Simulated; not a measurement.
# BSiH₂ (doublet): a spread of methods, bases and active spaces at distance Si1–H4 = 2.027 Å

What do other methods, bases and active spaces give for BSiH₂ (doublet) at this geometry, and how long do they take?

Program: an electronic-structure code, Gaussian basis. Level of theory: the settings change from run to run. These are calculated values, not measurements.

## 1. What is computed

The geometry derives from a PBE0/def2-TZVP stationary point (not a proven minimum). One bond is set to the value named and the two fragments are kept rigid.

4 atoms, charge 0, spin multiplicity 2.

Atoms are counted from 1 here; the program's logs count them from 0.

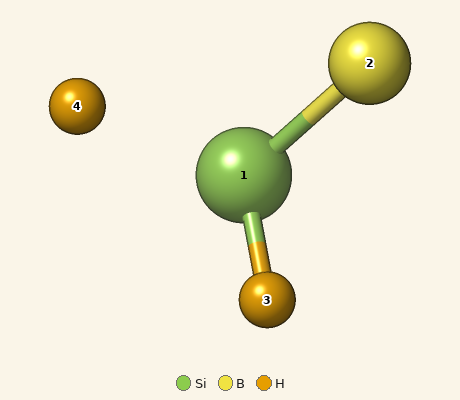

The geometry (silicon green, boron yellow, hydrogen amber); atoms are numbered from 1 in the order of the file.

## 2. MRCISD+Q(relaxed)(5,3)/6-31G

File in.yaml:

```yaml
crystal:
  periodic: [false, false, false]
  atoms:
    - {symbol: Si, position_ang: [-0.091866, -0.010424, 0.490786]}
    - {symbol: B, position_ang: [0.081608, -0.010425, -1.455358]}
    - {symbol: H, position_ang: [0.702909, -1.217262, 0.896204]}
    - {symbol: H, position_ang: [0.981547, 1.619516, 1.038335]}
basis:
  gaussian: {orbitals: 6-31G}
magnetization: {spin_polarized: false, initial_magnetization: 1}
correlation: {method: fic_mrcisd_q_relaxed, electrons: valence, active_space: {window: {electrons: 5, orbitals: 3}}}
accuracy: high
```

Run with:

```sh
$ dft run in.yaml --threads 1 --pin off --events-out ev --progress --plain --max-ram 2393MiB
```

Log (excerpt; [...] marks lines left out):

```text
Functional definition: HF
  name "HF"
  cite "Fock, Z. Phys. 61, 126 (1930) doi:10.1007/BF01340294"
  parent pbe
[...]
604 factors; integrals over basis functions are off by at most 3.8e-9 eV
[...]
mean field -8557.76859776 eV, -314.4921953039 hartree, gradient 3.0e-8 eV, S^2 0.750000; 4 other end points of the search recorded, 0 dependent functions left out
reference -8557.76859776 eV, -314.4921953039 hartree; 11, 10 occupied and 15, 16 virtual orbitals, 604 factors
state -8557.76859776 eV, -314.4921953039 hartree
contracted CI cycle   1: correlation 0.00000000 eV, 0.0000000000 hartree, residual 1.06e1 eV
contracted CI cycle   2: correlation -3.12179827 eV, -0.1147239704 hartree, residual 2.74e0 eV
contracted CI cycle   3: correlation -3.40769057 eV, -0.1252303184 hartree, residual 1.37e0 eV
contracted CI cycle   4: correlation -3.47175874 eV, -0.1275847804 hartree, residual 5.62e-1 eV
contracted CI cycle   5: correlation -3.48264297 eV, -0.1279847684 hartree, residual 2.21e-1 eV
contracted CI cycle   6: correlation -3.48444083 eV, -0.1280508386 hartree, residual 1.01e-1 eV
contracted CI cycle   7: correlation -3.48481006 eV, -0.1280644075 hartree, residual 4.76e-2 eV
contracted CI cycle   8: correlation -3.48489210 eV, -0.1280674227 hartree, residual 1.99e-2 eV
contracted CI cycle   9: correlation -3.48490683 eV, -0.1280679637 hartree, residual 7.81e-3 eV
contracted CI cycle  10: correlation -3.48490908 eV, -0.1280680465 hartree, residual 3.55e-3 eV
contracted CI cycle  11: correlation -3.48490953 eV, -0.1280680630 hartree, residual 1.84e-3 eV
contracted CI cycle  12: correlation -3.48490966 eV, -0.1280680678 hartree, residual 8.42e-4 eV
contracted CI cycle  13: correlation -3.48490968 eV, -0.1280680687 hartree, residual 3.58e-4 eV
contracted CI cycle  14: correlation -3.48490969 eV, -0.1280680688 hartree, residual 1.44e-4 eV
contracted CI cycle  15: correlation -3.48490969 eV, -0.1280680689 hartree, residual 6.53e-5 eV
contracted CI cycle  16: correlation -3.48490969 eV, -0.1280680689 hartree, residual 3.05e-5 eV
contracted CI cycle  17: correlation -3.48490969 eV, -0.1280680689 hartree, residual 1.47e-5 eV
contracted CI cycle  18: correlation -3.48490969 eV, -0.1280680689 hartree, residual 5.95e-6 eV
contracted CI cycle  19: correlation -3.48490969 eV, -0.1280680689 hartree, residual 2.41e-6 eV
contracted CI cycle  20: correlation -3.48490969 eV, -0.1280680689 hartree, residual 1.09e-6 eV
state -8557.76859776 eV, -314.4921953039 hartree; corrected -8561.80691203 eV, -314.6406006161 hartree
WARN: 2 active orbitals are nearly empty or full. The corrections depend on them more than the energy does, and are more stable in an active space without them
Total energy: -8561.80691203 eV, -314.6406006161 hartree
```

It took 0.96 s on 1 thread of Arm Neoverse V1, shared host.

From the report: 3 determinants; active occupations 2.00, 2.00, 1.00. The report marks this result as in doubt.

## 3. BCCD(T)/6-31G

File in.yaml:

```yaml
crystal:
  periodic: [false, false, false]
  atoms:
    - {symbol: Si, position_ang: [-0.091866, -0.010424, 0.490786]}
    - {symbol: B, position_ang: [0.081608, -0.010425, -1.455358]}
    - {symbol: H, position_ang: [0.702909, -1.217262, 0.896204]}
    - {symbol: H, position_ang: [0.981547, 1.619516, 1.038335]}
basis:
  gaussian: {orbitals: 6-31G}
magnetization: {spin_polarized: true, initial_magnetization: 1}
hamiltonian: {xc: {name: PBE}, pseudopotentials: {relativity: none}}
correlation: {method: bccd_t, electrons: outside_noble_gas}
```

The command is unchanged.

Log (excerpt; [...] marks lines left out):

```text
Functional definition: PBE
  name "PBE"
  cite "Perdew, Burke & Ernzerhof, Phys. Rev. Lett. 77, 3865 (1996) doi:10.1103/PhysRevLett.77.3865"
  parent pbe
[...]
330 factors; integrals over basis functions are off by at most 1.8e-4 eV
[...]
mean field -8573.80929766 eV, -315.0816801522 hartree, gradient 3.1e-6 eV, S^2 0.757128; 7 other end points of the search recorded, 0 dependent functions left out
6 core orbitals not correlated: weight in the atoms' cores, before any rotation towards them, 1.000 or more for the frozen orbitals, at most 0.000 for the correlated occupied ones
reference -8557.26954396 eV, -314.4738554149 hartree; 5, 4 occupied and 15, 16 virtual orbitals, 330 factors
second order -3.14305465 eV of doubles, -0.35825351 eV of singles
cycle   1  -3.77198847 eV  change   -2.9e-1 eV  update   1.2e-1
[...]
cycle  19  -4.21287757 eV  change    2.1e-6 eV  update   6.4e-6
perturbative correction -0.18321165 eV, -0.0067329039 hartree
Total energy: -8561.66563318 eV, -314.6354087139 hartree
```

Wall time 2.1 s (1 thread of Arm Neoverse V1, shared host).

From the report: ⟨S²⟩ of the determinant 0.757 (pure doublet: 0.75); correlation -4.3961 eV; largest double amplitude 0.14.

## 4. CASSCF(3,3)/cc-pVDZ

File in.yaml:

```yaml
crystal:
  periodic: [false, false, false]
  atoms:
    - {symbol: Si, position_ang: [-0.091866, -0.010424, 0.490786]}
    - {symbol: B, position_ang: [0.081608, -0.010425, -1.455358]}
    - {symbol: H, position_ang: [0.702909, -1.217262, 0.896204]}
    - {symbol: H, position_ang: [0.981547, 1.619516, 1.038335]}
basis:
  gaussian: {orbitals: cc-pVDZ}
magnetization: {spin_polarized: false, initial_magnetization: 1}
correlation: {active_space: {window: {electrons: 3, orbitals: 3}}}
```

The command is unchanged.

Log:

```text
Functional definition: HF
  name "HF"
  cite "Fock, Z. Phys. 61, 126 (1930) doi:10.1007/BF01340294"
  parent pbe
  exchange = exact_x
  correlation = 0
402 factors; integrals over basis functions are off by at most 1.3e-3 eV
mean field evaluation 1: about -8558.2044 eV, gradient 9.5e0 eV
mean field evaluation 2: about -8558.2297 eV, gradient 9.6e0 eV
mean field evaluation 4: about -8559.1405 eV, gradient 1.9e0 eV
mean field evaluation 8: about -8559.2369 eV, gradient 6.9e-1 eV
mean field evaluation 16: about -8559.2878 eV, gradient 3.6e-5 eV
mean field evaluation 32: about -8559.0690 eV, gradient 3.2e-3 eV
mean field -8559.28777298 eV, -314.5480239633 hartree, gradient 2.5e-6 eV, S^2 0.750000; 5 other end points of the search recorded, 0 dependent functions left out
reference -8559.28777298 eV, -314.5480239633 hartree; 11, 10 occupied and 31, 32 virtual orbitals, 402 factors
state -8560.20294084 eV, -314.5816557620 hartree
Total energy: -8560.20294084 eV, -314.5816557620 hartree
```

Wall time 0.72 s (1 thread of Arm Neoverse V1, shared host).

From the report: 9 determinants; active occupations 1.79, 1.01, 0.20.

## 5. HF/def2-SVP

Edit in.yaml of step 4 so:

```diff
@@ -8,4 +8,5 @@
 basis:
-  gaussian: {orbitals: cc-pVDZ}
+  gaussian: {orbitals: def2-SVP}
 magnetization: {spin_polarized: false, initial_magnetization: 1}
-correlation: {active_space: {window: {electrons: 3, orbitals: 3}}}
+hamiltonian: {xc: hf}
+output: {orbitals: {seedname: orbitals}}
```

The command is unchanged.

Log:

```text
Functional definition: HF
  name "HF"
  cite "Fock, Z. Phys. 61, 126 (1930) doi:10.1007/BF01340294"
  parent pbe
  exchange = exact_x
  correlation = 0
415 factors; integrals over basis functions are off by at most 1.1e-3 eV
mean field evaluation 1: about -8554.9925 eV, gradient 9.4e0 eV
mean field evaluation 2: about -8554.9980 eV, gradient 9.4e0 eV
mean field evaluation 4: about -8555.8655 eV, gradient 1.9e0 eV
mean field evaluation 8: about -8555.9702 eV, gradient 7.6e-1 eV
mean field evaluation 16: about -8556.0292 eV, gradient 4.7e-5 eV
mean field evaluation 32: about -8554.3787 eV, gradient 4.6e0 eV
mean field evaluation 64: about -8555.8092 eV, gradient 1.7e-1 eV
mean field evaluation 96: about -8527.4259 eV, gradient 3.8e1 eV
mean field -8556.02919119 eV, -314.4282732912 hartree, gradient 4.7e-5 eV, S^2 0.750000; 3 other end points of the search recorded, 0 dependent functions left out
reference -8556.02919119 eV, -314.4282732912 hartree; 11, 10 occupied and 31, 32 virtual orbitals, 415 factors
Total energy: -8556.02919119 eV, -314.4282732912 hartree
```

Wall time 0.48 s (1 thread of Arm Neoverse V1, shared host).

## 6. CASSCF(3,9)/cc-pVDZ

Edit in.yaml of step 5 so:

```diff
@@ -8,5 +8,5 @@
 basis:
-  gaussian: {orbitals: def2-SVP}
+  gaussian: {orbitals: cc-pVDZ, fitting: {mean_field: def2-universal-jkfit}}
 magnetization: {spin_polarized: false, initial_magnetization: 1}
-hamiltonian: {xc: hf}
-output: {orbitals: {seedname: orbitals}}
+correlation: {active_space: {window: {electrons: 3, orbitals: 9}, states: [{multiplicity: 2, weights: [0.5, 1, 1, 0.5]}, {multiplicity: 4, weights: [1]}], root: 2}}
+output: {forces: true}
```

Launched as before.

Log (excerpt; [...] marks lines left out):

```text
Functional definition: HF
  name "HF"
  cite "Fock, Z. Phys. 61, 126 (1930) doi:10.1007/BF01340294"
  parent pbe
[...]
239 factors; integrals over basis functions are off by at most 5.1e-1 eV
[...]
mean field -8559.28843640 eV, -314.5480483437 hartree, gradient 2.0e-6 eV, S^2 0.750000; 5 other end points of the search recorded, 0 dependent functions left out
reference -8559.28843640 eV, -314.5480483437 hartree; 11, 10 occupied and 31, 32 virtual orbitals, 239 factors
state -8560.51652300 eV, -314.5931796937 hartree
state -8559.52292316 eV, -314.5566655730 hartree
state -8559.41516838 eV, -314.5527056579 hartree
state -8557.80239971 eV, -314.4934375024 hartree
state -8559.37967416 eV, -314.5514012694 hartree
[...]
Total energy: -8559.41516838 eV, -314.5527056579 hartree
Atom 0 at    -0.091866    -0.010424     0.490786 Å, force     2.716428     2.459099     1.922682 eV/Å
Atom 1 at     0.081608    -0.010425    -1.455358 Å, force    -0.213982     0.219067    -1.419745 eV/Å
Atom 2 at     0.702909    -1.217262     0.896204 Å, force    -0.425947     0.121107     0.384317 eV/Å
Atom 3 at     0.981547     1.619516     1.038335 Å, force    -2.076499    -2.799273    -0.887253 eV/Å
Dipole moment:    -0.152486    -0.140516     0.112477 e Å
```

Wall time 3.8 s (1 thread of Arm Neoverse V1, shared host).

From the report: 324 determinants; active occupations (of the averaged states) 1.30, 0.94, 0.57, 0.18, 0.01, 0.01, 0.00, 0.00, 0.00.

## 7. BCCD on ROHF/6-31G

File in.yaml:

```yaml
crystal:
  periodic: [false, false, false]
  atoms:
    - {symbol: Si, position_ang: [-0.091866, -0.010424, 0.490786]}
    - {symbol: B, position_ang: [0.081608, -0.010425, -1.455358]}
    - {symbol: H, position_ang: [0.702909, -1.217262, 0.896204]}
    - {symbol: H, position_ang: [0.981547, 1.619516, 1.038335]}
basis:
  gaussian: {orbitals: 6-31G}
magnetization: {spin_polarized: false, initial_magnetization: 1}
correlation: {method: bccd, electrons: all, diis_vectors: 4}
```

Same command.

Log (excerpt; [...] marks lines left out):

```text
Functional definition: HF
  name "HF"
  cite "Fock, Z. Phys. 61, 126 (1930) doi:10.1007/BF01340294"
  parent pbe
[...]
330 factors; integrals over basis functions are off by at most 1.8e-4 eV
[...]
mean field -8557.76851506 eV, -314.4921922647 hartree, gradient 1.3e-6 eV, S^2 0.750000; 5 other end points of the search recorded, 0 dependent functions left out
[...]
determinant -8557.76851506 eV, -314.4921922647 hartree, with singles and doubles -8561.70983515 eV, -314.6370331065 hartree
determinant -8556.10862090 eV, -314.4311922794 hartree, with singles and doubles -8560.50922461 eV, -314.5929114827 hartree
unrestricted determinant -8558.17948481 eV, -314.5072951243 hartree, S^2 1.4302
reference -8557.76851506 eV, -314.4921922647 hartree; 11, 10 occupied and 15, 16 virtual orbitals, 330 factors
second order -2.82719003 eV of doubles, -0.03193418 eV of singles
cycle   1  -3.92990866 eV  change    1.1e-2 eV  update   3.6e-2
[...]
cycle  17  -3.92254125 eV  change   -9.9e-6 eV  update   1.9e-5
Total energy: -8561.69105631 eV, -314.6363429969 hartree
```

It took 2.2 s on 1 thread of Arm Neoverse V1, shared host.

From the report: correlation -3.9225 eV; largest double amplitude 0.14.

## 8. NEVPT2(3,9)/cc-pVDZ

Edit in.yaml of step 7 so:

```diff
@@ -8,4 +8,5 @@
 basis:
-  gaussian: {orbitals: 6-31G}
+  gaussian: {orbitals: cc-pVDZ}
 magnetization: {spin_polarized: false, initial_magnetization: 1}
-correlation: {method: bccd, electrons: all, diis_vectors: 4}
+correlation: {method: sc_nevpt2, electrons: outside_noble_gas, active_space: {window: {electrons: 3, orbitals: 9}, states: [{multiplicity: 2, weights: [1, 1, 1, 0.5]}]}}
+accuracy: high
```

Launched as before.

Log (excerpt; [...] marks lines left out):

```text
Functional definition: HF
  name "HF"
  cite "Fock, Z. Phys. 61, 126 (1930) doi:10.1007/BF01340294"
  parent pbe
[...]
913 factors; integrals over basis functions are off by at most 3.7e-9 eV
[...]
mean field -8559.28779513 eV, -314.5480247774 hartree, gradient 2.7e-8 eV, S^2 0.750000; 5 other end points of the search recorded, 0 dependent functions left out
reference -8559.28779513 eV, -314.5480247774 hartree; 11, 10 occupied and 31, 32 virtual orbitals, 913 factors
state -8560.60751144 eV, -314.5965234572 hartree
state -8559.51046963 eV, -314.5562079143 hartree
state -8559.39333396 eV, -314.5519032580 hartree
state -8557.83602045 eV, -314.4946730419 hartree
state -8560.60751144 eV, -314.5965234572 hartree; corrected -8563.80439185 eV, -314.7140066454 hartree
state -8559.51046963 eV, -314.5562079143 hartree; corrected -8562.72189054 eV, -314.6742254559 hartree
state -8559.39333396 eV, -314.5519032580 hartree; corrected -8562.56098786 eV, -314.6683123916 hartree
state -8557.83602045 eV, -314.4946730419 hartree; corrected -8561.28576760 eV, -314.6214489113 hartree
Total energy: -8562.78004401 eV, -314.6763625567 hartree
```

Run time: 6.5 s. Hardware: 1 thread of Arm Neoverse V1, shared host.

From the report: 324 determinants; active occupations (of the averaged states) 1.48, 0.90, 0.33, 0.26, 0.01, 0.01, 0.00, 0.00, 0.00.

## 9. CISD/cc-pVDZ

File in.yaml:

```yaml
crystal:
  periodic: [false, false, false]
  atoms:
    - {symbol: Si, position_ang: [-0.091866, -0.010424, 0.490786]}
    - {symbol: B, position_ang: [0.081608, -0.010425, -1.455358]}
    - {symbol: H, position_ang: [0.702909, -1.217262, 0.896204]}
    - {symbol: H, position_ang: [0.981547, 1.619516, 1.038335]}
basis:
  gaussian: {orbitals: cc-pVDZ, fitting: {mean_field: def2-universal-jkfit}}
magnetization: {spin_polarized: false, initial_magnetization: 1}
correlation: {active_space: {ras: {orbitals: [4, 1, 31], electrons: 9, max_holes: 2, max_particles: 2}, fixed_orbitals: true}}
```

Same command.

Log:

```text
Functional definition: HF
  name "HF"
  cite "Fock, Z. Phys. 61, 126 (1930) doi:10.1007/BF01340294"
  parent pbe
  exchange = exact_x
  correlation = 0
239 factors; integrals over basis functions are off by at most 5.1e-1 eV
mean field evaluation 1: about -8558.2348 eV, gradient 9.5e0 eV
mean field evaluation 2: about -8558.9515 eV, gradient 5.7e0 eV
mean field evaluation 4: about -8559.2088 eV, gradient 7.5e-1 eV
mean field evaluation 8: about -8559.2884 eV, gradient 3.1e-3 eV
mean field evaluation 16: about -8558.5733 eV, gradient 3.3e0 eV
mean field -8559.28843638 eV, -314.5480483428 hartree, gradient 2.0e-6 eV, S^2 0.750000; 5 other end points of the search recorded, 0 dependent functions left out
reference -8559.28843638 eV, -314.5480483428 hartree; 11, 10 occupied and 31, 32 virtual orbitals, 239 factors
state -8564.29096256 eV, -314.7318877892 hartree
Total energy: -8564.29096256 eV, -314.7318877892 hartree
```

Wall time 1.4 s (1 thread of Arm Neoverse V1, shared host).

From the report: 40,956 determinants.

## 10. CCSDT/def2-SVP

File in.yaml:

```yaml
crystal:
  periodic: [false, false, false]
  atoms:
    - {symbol: Si, position_ang: [-0.091866, -0.010424, 0.490786]}
    - {symbol: B, position_ang: [0.081608, -0.010425, -1.455358]}
    - {symbol: H, position_ang: [0.702909, -1.217262, 0.896204]}
    - {symbol: H, position_ang: [0.981547, 1.619516, 1.038335]}
basis:
  gaussian: {orbitals: def2-SVP}
magnetization: {spin_polarized: true, initial_magnetization: 1}
hamiltonian: {xc: {name: B3LYP}}
correlation: {method: ccsdt, electrons: valence}
output: {forces: true}
```

Launched as before.

Log (excerpt; [...] marks lines left out):

```text
Functional definition: B3LYP
  name "B3LYP"
  cite "Stephens, Devlin, Chabalowski & Frisch, J. Phys. Chem. 98, 11623 (1994) doi:10.1021/j100096a001"
  cite "Becke, Phys. Rev. A 38, 3098 (1988) doi:10.1103/PhysRevA.38.3098"
  cite "Lee, Yang & Parr, Phys. Rev. B 37, 785 (1988) doi:10.1103/PhysRevB.37.785"
  cite "Vosko, Wilk & Nusair, Can. J. Phys. 58, 1200 (1980) doi:10.1139/p80-159"
[...]
718 factors; integrals over basis functions are off by at most 1.5e-7 eV
[...]
mean field -8577.63883823 eV, -315.2224131727 hartree, gradient 6.4e-6 eV, S^2 0.776144; 4 other end points of the search recorded, 0 dependent functions left out
6 core orbitals not correlated: weight in the atoms' cores, before any rotation towards them, 1.000 or more for the frozen orbitals, at most 0.000 for the correlated occupied ones
reference -8555.76712068 eV, -314.4186423779 hartree; 5, 4 occupied and 31, 32 virtual orbitals, 718 factors
second order -4.56998588 eV of doubles, -0.26591164 eV of singles
cycle   1  -5.22493352 eV  change   -4.0e-1 eV  update   1.2e-1
[...]
cycle  35  -6.01995801 eV  change   -1.3e-7 eV  update   2.3e-7
[...]
Total energy: -8561.78707870 eV, -314.6398717544 hartree
Atom 0 at    -0.091866    -0.010424     0.490786 Å, force     1.334022     2.151715     0.926880 eV/Å
Atom 1 at     0.081608    -0.010425    -1.455358 Å, force     0.048853     0.099517    -0.171776 eV/Å
Atom 2 at     0.702909    -1.217262     0.896204 Å, force     0.054774     0.036425     0.070762 eV/Å
Atom 3 at     0.981547     1.619516     1.038335 Å, force    -1.437650    -2.287657    -0.825866 eV/Å
Dipole moment:    -0.097181    -0.098947     0.014314 e Å
```

It took 1.8 min on 1 thread of Arm Neoverse V1, shared host; peak memory 0.7 GiB.

From the report: ⟨S²⟩ of the determinant 0.776 (pure doublet: 0.75); correlation -6.0200 eV; T1 0.026; largest double amplitude 0.14. The orbitals are Kohn-Sham ones, so correlation energy and T1 don't compare with those on Hartree-Fock orbitals.

## 11. All runs side by side

Where basis and cores are those of an earlier RCCSDT(Q)/cc-pVDZ run (-8565.1889 eV), and the state is the same kind, the miss against it is given. † marks a result that the program doubts.

| level | correlated | functions | energy (eV) | from RCCSDT(Q) (meV) | time |
| --- | --- | --- | --- | --- | --- |
| MRCISD+Q(relaxed)(5,3)/6-31G † | valence | 26 | -8561.8069 |  | 0.96 s |
| BCCD(T)/6-31G (on PBE orbitals) | outside noble gas | 26 | -8561.6656 |  | 2.1 s |
| CASSCF(3,3)/cc-pVDZ |  | 42 | -8560.2029 | 4985.9 | 0.72 s |
| HF/def2-SVP |  | 42 | -8556.0292 |  | 0.48 s |
| CASSCF(3,9)/cc-pVDZ (excited root 2 of an average) |  | 42 | -8559.4152 |  | 3.8 s |
| BCCD on ROHF/6-31G | all | 26 | -8561.6911 |  | 2.2 s |
| NEVPT2(3,9)/cc-pVDZ (mean of several states) | outside noble gas | 42 | -8562.7800 |  | 6.5 s |
| CISD/cc-pVDZ | outside noble gas | 42 | -8564.2910 | 897.9 | 1.4 s |
| CCSDT/def2-SVP (on B3LYP orbitals) | valence | 42 | -8561.7871 |  | 1.8 min |

## 12. Summary of results

| quantity | value |
| --- | --- |
| runs | 9 |
| quickest | HF/def2-SVP, 0.48 s |
| slowest | CCSDT/def2-SVP (on B3LYP orbitals), 1.8 min |

Total energies in different bases, with other cores or another treatment of relativity can't be set against each other. CCSDT/def2-SVP (on B3LYP orbitals) took 221 times as long as HF/def2-SVP; the jobs differ in more than the method. Hartree-Fock, CASSCF and CASCI lack dynamic correlation by design, so their misses are mostly that.
